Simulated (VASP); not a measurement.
**Run report: In11P12, single-point calculation (part 1 of 5)**

System: In11P12 (defect cell, 23 atoms in the cell).
Method: Kohn-Sham DFT of a periodic cell, PBEsol, VASP PAW PBE potentials, recommended, spin-polarised (VASP 6.6.1).

The structure derives from an entry of the Crystallography Open Database.

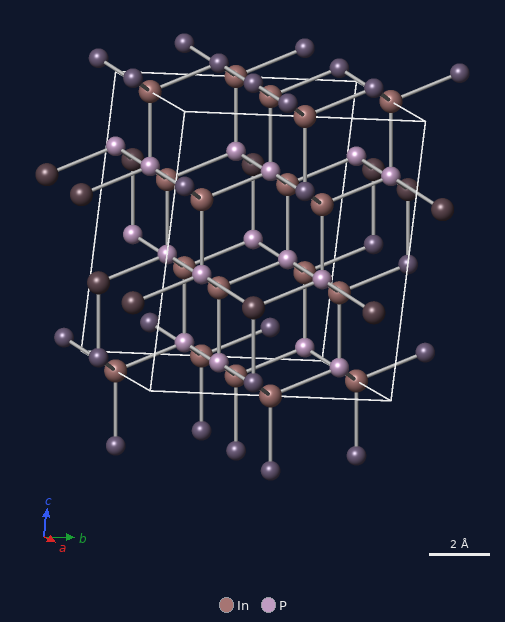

*The input geometry (ball-and-stick view of the reduced cell, seen slightly off an axis; neighbours outside the cell are drawn fainter). An atom can appear more than once, as a periodic image.*

Results in brief

```tsv
quantity	value
outcome	converged
electrons treated	204
free energy	−97.4568 eV
gap on the k-point mesh	none (metallic)
net moment of the cell (fixed by the input)	0.00 μB
pressure	1.97 GPa
largest force (length of the vector)	0.576 eV/Å
hardware	4 threads of Intel Xeon @ 2.90GHz (Ice Lake), 64 GiB of memory available, shared host
wall time	7.6 min (CPU time 30 min)
peak memory	0.57 GiB
```

Notes

The cell is charged and computed with a neutralising background, so its energy and pressure depend on the cell and aren't those of a real crystal.

INCAR
```
ALGO = Normal ; EDIFF = 1E-5
ENCUT = 350 ; GGA = PS
ISIF = 2 ; ISMEAR = 0
ISPIN = 2 ; KPAR = 2
LASPH = True ; LCHARG = False
LORBIT = 11 ; LREAL = Auto
LWAVE = False ; MAGMOM = 0 0 0 0 0 0 0 0 0 0 0 0.6 -0.6 0.6 0 0 0 0 0 0.6 0 0 0
NBANDS = 122 ; NELECT = 204.0
NELM = 120 ; NUPDOWN = 0
PREC = Accurate ; SIGMA = 0.03
```

KPOINTS
```
k-points
0
Gamma
  2 2 2
```

POSCAR
```
In11P12
1.0
    0.0000000000      8.8030500000      8.8030500000
    5.8687000000      0.0000000000      5.8687000000
    5.8687000000      5.8687000000      0.0000000000
In P
11 12
Direct
    0.0000000000      0.0000000000      0.5000000000
    0.0000000000      0.5000000000      0.0000000000
    0.0000000000      0.5000000000      0.5000000000
    0.3333330000      0.0000000000      0.0000000000
    0.3333330000      0.0000000000      0.5000000000
    0.3333330000      0.5000000000      0.0000000000
    0.3333330000      0.5000000000      0.5000000000
    0.6666670000      0.0000000000      0.0000000000
    0.6666670000      0.0000000000      0.5000000000
    0.6666670000      0.5000000000      0.0000000000
    0.6666670000      0.5000000000      0.5000000000
    0.0833333333      0.1250000000      0.1250000000
    0.0833333333      0.1250000000      0.6250000000
    0.0833333333      0.6250000000      0.1250000000
    0.0833333333      0.6250000000      0.6250000000
    0.4166663333      0.1250000000      0.1250000000
    0.4166663333      0.1250000000      0.6250000000
    0.4166663333      0.6250000000      0.1250000000
    0.4166663333      0.6250000000      0.6250000000
    0.7500003333      0.1250000000      0.1250000000
    0.7500003333      0.1250000000      0.6250000000
    0.7500003333      0.6250000000      0.1250000000
    0.7500003333      0.6250000000      0.6250000000
```

Run as:
```bash
cat potpaw_PBE.64/In_d/POTCAR potpaw_PBE.64/P/POTCAR > POTCAR
mpirun -np 4 vasp_std > vasp.out
```

OSZICAR
```
N       E                     dE             d eps       ncg     rms          rms(c)
DAV:   1     0.193691161655E+04    0.19369E+04   -0.70078E+04  3992   0.145E+03
DAV:   2     0.220873691157E+03   -0.17160E+04   -0.16722E+04  3912   0.422E+02
DAV:   3    -0.773859920199E+02   -0.29826E+03   -0.28508E+03  4436   0.200E+02
DAV:   4    -0.101042460670E+03   -0.23656E+02   -0.23324E+02  4808   0.546E+01
DAV:   5    -0.101948220971E+03   -0.90576E+00   -0.90291E+00  5240   0.980E+00    0.203E+01
DAV:   6    -0.977846679765E+02    0.41636E+01   -0.97532E+00  5120   0.188E+01    0.106E+01
DAV:   7    -0.975672270260E+02    0.21744E+00   -0.49814E+00  5912   0.835E+00    0.436E+00
DAV:   8    -0.974683501373E+02    0.98877E-01   -0.68360E-01  5288   0.501E+00    0.288E+00
DAV:   9    -0.974669254179E+02    0.14247E-02   -0.35083E-01  5608   0.255E+00    0.184E+00
DAV:  10    -0.974642074442E+02    0.27180E-02   -0.34481E-01  5560   0.167E+00    0.106E+00
DAV:  11    -0.974587004573E+02    0.55070E-02   -0.26921E-02  5072   0.769E-01    0.543E-01
DAV:  12    -0.974551756374E+02    0.35248E-02   -0.25907E-02  5344   0.417E-01    0.195E-01
DAV:  13    -0.974558506523E+02   -0.67501E-03   -0.42245E-03  4520   0.231E-01    0.146E-01
DAV:  14    -0.974562021524E+02   -0.35150E-03   -0.17899E-03  4384   0.123E-01    0.108E-01
DAV:  15    -0.974566272792E+02   -0.42513E-03   -0.26978E-03  4904   0.105E-01    0.738E-02
DAV:  16    -0.974567628812E+02   -0.13560E-03   -0.11085E-03  5096   0.820E-02    0.534E-02
DAV:  17    -0.974567926202E+02   -0.29739E-04   -0.18982E-04  3912   0.427E-02    0.369E-02
DAV:  18    -0.974567841392E+02    0.84810E-05   -0.53729E-05  3496   0.254E-02
   1 F= -.97456784E+02 E0= -.97454161E+02  d E =-.524693E-02  mag=     0.0001
```

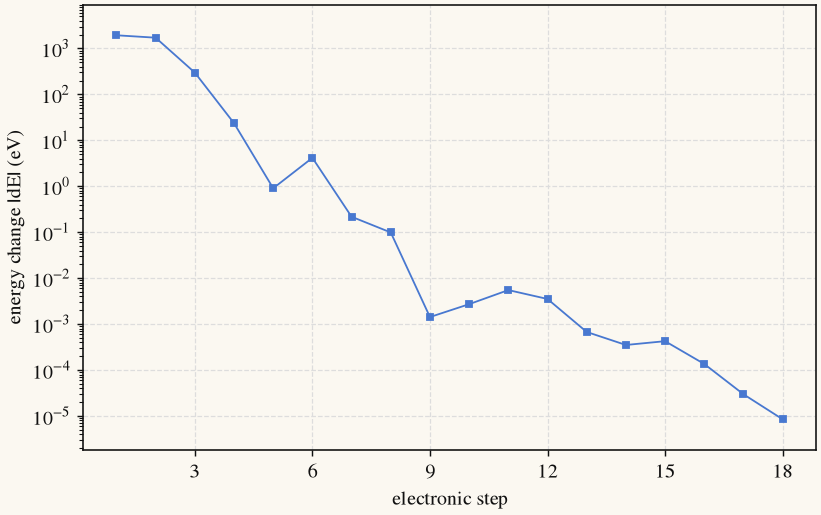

*Convergence of the self-consistent field: energy change |dE| against the electronic step.*

It takes 18 electronic steps. The density is held fixed in the first few steps, and dE rises again when its update begins.

Parts of OUTCAR
```
EDIFF = 1E-5
   ENCUT = 350
   GGA = PS
   ISIF = 2
   ISMEAR = 0
   ISPIN = 2
   LASPH = True
   LORBIT = 11
   LREAL = Auto
   NELECT = 204.0
   NELM = 120
   NUPDOWN = 0
   PREC = Accurate

 ion  position               nearest neighbor table
   1  0.000  0.000  0.500-  21 2.54  13 2.54  15 2.54  12 2.54
   2  0.000  0.500  0.000-  22 2.54  14 2.54  15 2.54  12 2.54
   3  0.000  0.500  0.500-  23 2.54  15 2.54  13 2.54  14 2.54
   4  0.333  0.000  0.000-  12 2.54  16 2.54  17 2.54  18 2.54
   5  0.333  0.000  0.500-  13 2.54  17 2.54  16 2.54  19 2.54
   6  0.333  0.500  0.000-  14 2.54  18 2.54  16 2.54  19 2.54
   7  0.333  0.500  0.500-  15 2.54  19 2.54  18 2.54  17 2.54
   8  0.667  0.000  0.000-  20 2.54  21 2.54  22 2.54  16 2.54
   9  0.667  0.000  0.500-  21 2.54  20 2.54  23 2.54  17 2.54
  10  0.667  0.500  0.000-  22 2.54  20 2.54  23 2.54  18 2.54
  11  0.667  0.500  0.500-  23 2.54  22 2.54  21 2.54  19 2.54
  12  0.083  0.125  0.125-   4 2.54   2 2.54   1 2.54
  13  0.083  0.125  0.625-   5 2.54   1 2.54   3 2.54
  14  0.083  0.625  0.125-   6 2.54   2 2.54   3 2.54
  15  0.083  0.625  0.625-   7 2.54   3 2.54   1 2.54   2 2.54
  16  0.417  0.125  0.125-   4 2.54   5 2.54   6 2.54   8 2.54
  17  0.417  0.125  0.625-   5 2.54   4 2.54   7 2.54   9 2.54
  18  0.417  0.625  0.125-   6 2.54   4 2.54   7 2.54  10 2.54
  19  0.417  0.625  0.625-   7 2.54   6 2.54   5 2.54  11 2.54
  20  0.750  0.125  0.125-   8 2.54   9 2.54  10 2.54
  21  0.750  0.125  0.625-   1 2.54   9 2.54   8 2.54  11 2.54
  22  0.750  0.625  0.125-   2 2.54  10 2.54   8 2.54  11 2.54
  23  0.750  0.625  0.625-   3 2.54  11 2.54  10 2.54   9 2.54

  LATTYP: Found a face centered orthorhombic cell.
 ALAT       =     8.2995951335
 B/A-ratio  =     1.7320508076
 C/A-ratio  =     2.4494897428

  Lattice vectors:

 A1 = (   0.0000000000,   8.8030500000,   8.8030500000)
 A2 = (  -5.8687000000,   2.9343500000,   8.8030500000)
 A3 = (   5.8687000000,  -0.0000000000,   5.8687000000)

Analysis of symmetry for initial positions (statically):
=====================================================================
 Subroutine PRICEL returns:
 Original cell was already a primitive cell.

 Routine SETGRP: Setting up the symmetry group for a
 face centered orthorhombic supercell.

 Subroutine GETGRP returns: Found  2 space group operations
 (whereof  2 operations were pure point group operations)
 out of a pool of  8 trial point group operations.

The static configuration has the point symmetry C_1h.

Analysis of symmetry for dynamics (positions and initial velocities):
=====================================================================
 Subroutine PRICEL returns:
 Original cell was already a primitive cell.

 Routine SETGRP: Setting up the symmetry group for a
 face centered orthorhombic supercell.

 Subroutine GETGRP returns: Found  2 space group operations
 (whereof  2 operations were pure point group operations)
 out of a pool of  8 trial point group operations.

The dynamic configuration has the point symmetry C_1h.

Analysis of structural, dynamic, and magnetic symmetry:
=====================================================================
 Subroutine PRICEL returns:
 Original cell was already a primitive cell.

 Routine SETGRP: Setting up the symmetry group for a
 face centered orthorhombic supercell.

 Subroutine GETGRP returns: Found  1 space group operations
 (whereof  1 operations were pure point group operations)
 out of a pool of  8 trial point group operations.

The overall configuration has the point symmetry C_1 .

 Subroutine INISYM returns: Found  1 space group operations
 (whereof  1 operations are pure point group operations),
 and found     1 'primitive' translations

----------------------------------------------------------------------------------------

                                     Primitive cell

  volume of cell :     606.3830

  direct lattice vectors                    reciprocal lattice vectors
     0.000000000  8.803050000  8.803050000    -0.056798496  0.056798496  0.056798496
     5.868700000  0.000000000  5.868700000     0.085197744 -0.085197744  0.085197744
     5.868700000  5.868700000  0.000000000     0.085197744  0.085197744 -0.085197744

  length of vectors
    12.449392700  8.299595133  8.299595133     0.098377881  0.147566821  0.147566821

  position of ions in fractional coordinates (direct lattice)
     0.000000000  0.000000000  0.500000000
     0.000000000  0.500000000  0.000000000
     0.000000000  0.500000000  0.500000000
     0.333333000  0.000000000  0.000000000
     0.333333000  0.000000000  0.500000000
     0.333333000  0.500000000  0.000000000
     0.333333000  0.500000000  0.500000000
     0.666667000  0.000000000  0.000000000
     0.666667000  0.000000000  0.500000000
     0.666667000  0.500000000  0.000000000
     0.666667000  0.500000000  0.500000000
     0.083333333  0.125000000  0.125000000
     0.083333333  0.125000000  0.625000000
     0.083333333  0.625000000  0.125000000
     0.083333333  0.625000000  0.625000000
     0.416666333  0.125000000  0.125000000
     0.416666333  0.125000000  0.625000000
     0.416666333  0.625000000  0.125000000
     0.416666333  0.625000000  0.625000000
     0.750000333  0.125000000  0.125000000
     0.750000333  0.125000000  0.625000000
     0.750000333  0.625000000  0.125000000
     0.750000333  0.625000000  0.625000000

  ion indices of the primitive-cell ions
   primitive index   ion index
                 1           1
                 2           2
                 3           3
                 4           4
                 5           5
                 6           6
                 7           7
                 8           8
                 9           9
                10          10
                11          11
                12          12
                13          13
                14          14
                15          15
                16          16
                17          17
                18          18
                19          19
                20          20
                21          21
                22          22
                23          23

----------------------------------------------------------------------------------------

 KPOINTS: k-points

Automatic generation of k-mesh.
 Grid dimensions read from file:
 generate k-points for:    2    2    2

 Generating k-lattice:

  Cartesian coordinates                     Fractional coordinates (reciprocal lattice)
    -0.028399248  0.028399248  0.028399248     0.500000000  0.000000000  0.000000000
     0.042598872 -0.042598872  0.042598872     0.000000000  0.500000000  0.000000000
     0.042598872  0.042598872 -0.042598872     0.000000000  0.000000000  0.500000000

  Length of vectors
     0.049188940  0.073783411  0.073783411

  Shift w.r.t. Gamma in fractional coordinates (k-lattice)
     0.000000000  0.000000000  0.000000000

 Subroutine IBZKPT returns following result:
 ===========================================

 Found      8 irreducible k-points:

 Following reciprocal coordinates:
            Coordinates               Weight
  0.000000  0.000000  0.000000      1.000000
  0.500000  0.000000  0.000000      1.000000
  0.000000  0.500000  0.000000      1.000000
  0.000000  0.000000  0.500000      1.000000
  0.500000  0.000000  0.500000      1.000000
  0.500000  0.500000  0.000000      1.000000
  0.000000  0.500000  0.500000      1.000000
  0.500000  0.500000  0.500000      1.000000
   k-points           NKPTS =      8   k-points in BZ     NKDIM =      8   number of bands    NBANDS=    122
   number of dos      NEDOS =    301   number of ions     NIONS =     23
   total plane-waves  NPLWV = 233280
   dimension x,y,z NGX =    80 NGY =   54 NGZ =   54
   dimension x,y,z NGXF=   160 NGYF=  108 NGZF=  108
   ions per type =              11  12
   NGX,Y,Z   is equivalent  to a cutoff of  10.68, 10.82, 10.82 a.u.
   NGXF,Y,Z  is equivalent  to a cutoff of  21.37, 21.63, 21.63 a.u.
 SYSTEM =  unknown system
   PREC   = accura    normal or accurate (medium, high low for compatibility)
   ISTART =      0    job   : 0-new  1-cont  2-samecut
   ICHARG =      2    charge: 1-file 2-atom 10-const
   ISPIN  =      2    spin polarized calculation?
   LNONCOLLINEAR =      F non collinear calculations
   LSORBIT =      F    spin-orbit coupling
   LASPH  =      T    aspherical Exc in radial PAW
   ENCUT  =  350.0 eV  25.72 Ry    5.07 a.u.  18.99 12.66 12.66*2*pi/ulx,y,z
   NELM   =    120;   NELMIN=  2; NELMDL= -5     # of ELM steps
   EDIFF  = 0.1E-04   stopping-criterion for ELM
   LREAL  =      T    real-space projection
   EDIFFG = 0.1E-03   stopping-criterion for IOM
   NSW    =      0    number of steps for IOM
   IBRION =     -1    ionic relax: 0-MD 1-quasi-New 2-CG
   NFREE  =      0    steps in history (QN), initial steepest desc. (CG)
   ISIF   =      2    stress and relaxation
   ISYM   =      2    0-nonsym 1-usesym 2-fastsym
   POTIM  = 0.5000    time-step for ionic-motion
   TEBEG  =    0.0;   TEEND  =   0.0 temperature during run
   PSTRESS=    0.0 pullay stress
   NELECT =     204.0000    total number of electrons
   NUPDOWN=       0.0000    fix difference up-down
   EMIN   =  10.00;   EMAX   =-10.00  energy-range for DOS
   EFERMI =   0.00;   METHOD = LEGACY
   ISMEAR =     0;   SIGMA  =   0.03  broadening in eV -4-tet -1-fermi 0-gaus
   EFERMI_NEDOS =   21; number of points for ismear=-14 and -15
   IALGO  =     38    algorithm
   IMIX   =      4    mixing-type and parameters
     AMIX     =   0.40;   BMIX     =  1.00
     AMIX_MAG =   1.60;   BMIX_MAG =  1.00
  volume/ion in A,a.u.               =      26.36       177.92
  Fermi-wavevector in a.u.,A,eV,Ry     =   1.138595  2.151632 17.638570  1.296398
  Thomas-Fermi vector in A             =   2.275299
   LORBIT       =     11    0 simple, 1 ext, 2 COOP (PROOUT), +10 PAW based schemes
   GGA     = PS    functional components
   LHFCALC =     F    Hartree Fock is set to
   AEXX    =    0.0000 exact exchange contribution
   IVDW    =     0    specifies the selected vdW correction
   LEPSILON=     F    determine dielectric tensor
   LRPA    =     F    only Hartree local field effects (RPA)
 spin polarized calculation
 Gauss-broadening in eV      SIGMA  =   0.03
  energy-cutoff  :      350.00
  volume of cell :      606.38
 maximum number of plane-waves:      9035
 NGX is ok and might be reduce to    80
   NGX = 37   NGY = 25   NGZ = 25

 number of electron     204.0000077 magnetization       0.0001795

 Free energy of the ion-electron system (eV)
  ---------------------------------------------------
  ext. energy  EPLUGINS =         0.00000000
  ---------------------------------------------------
  free energy    TOTEN  =       -97.45678414 eV

  energy without entropy =      -97.45153721  energy(sigma->0) =      -97.45416067

 E-fermi :   4.7323     XC(G=0):  -9.2654     alpha+bet :-10.5093

 val. band max:        4.7437463184   @ k =   0.5000   0.5000   0.0000
 cond. band min:       4.7364043788   @ k =   0.5000   0.0000   0.5000
 fundamental gap:     -0.0073419396
 Fermi energy:         4.7540854812

 spin component 1
```
